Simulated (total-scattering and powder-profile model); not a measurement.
# Peak width and particle size: SrLiAlF₆

SrLiAlF₆ (space group P3̄1c, No. 163); a = 5.040 Å and c = 10.247 Å (computed by DFT). The scattering of X-rays by spheres cut from this crystal, 1, 2.4 and 3.6 nm across, was summed over all pairs of atoms (Debye's formula). The particles keep the crystal's positions; real surfaces would relax.

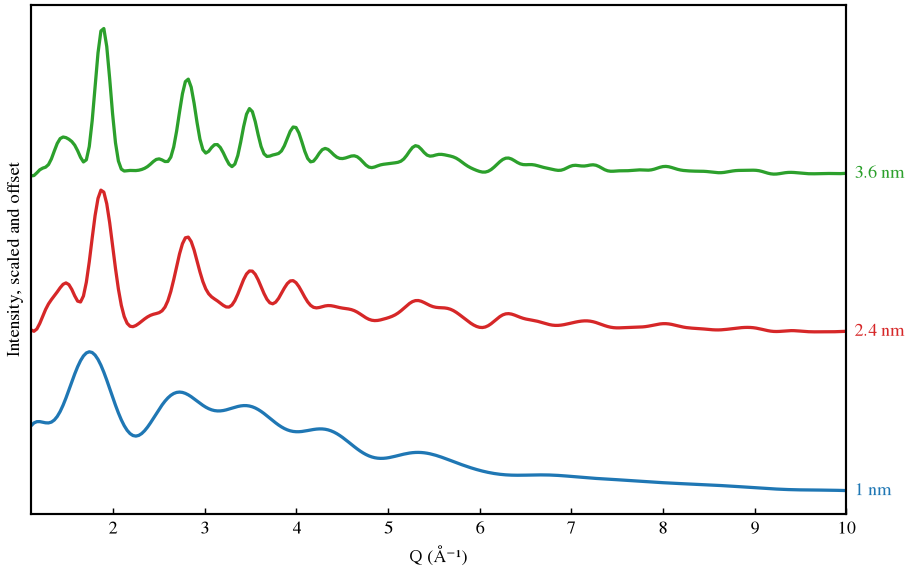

The strongest peak of the largest particle stands at 1.90 Å⁻¹. Its width at half height, counted from the valleys beside it, shrinks from 0.25 Å⁻¹ at 2.4 nm to 0.19 Å⁻¹ at 3.6 nm. A sphere of diameter D gives peaks about 7/D wide, 0.19 Å⁻¹ for 3.6 nm. The smallest particle has only 49 atoms, the largest 1939. With so few, the lines of the crystal become broad humps. Cut out around one atom, the smallest sphere doesn't have the crystal's composition either: it holds 1 Sr, 6 Al, 36 F and 6 Li atoms. The structure is taken as given: this run doesn't tell whether it is the form that the compound takes at room conditions.
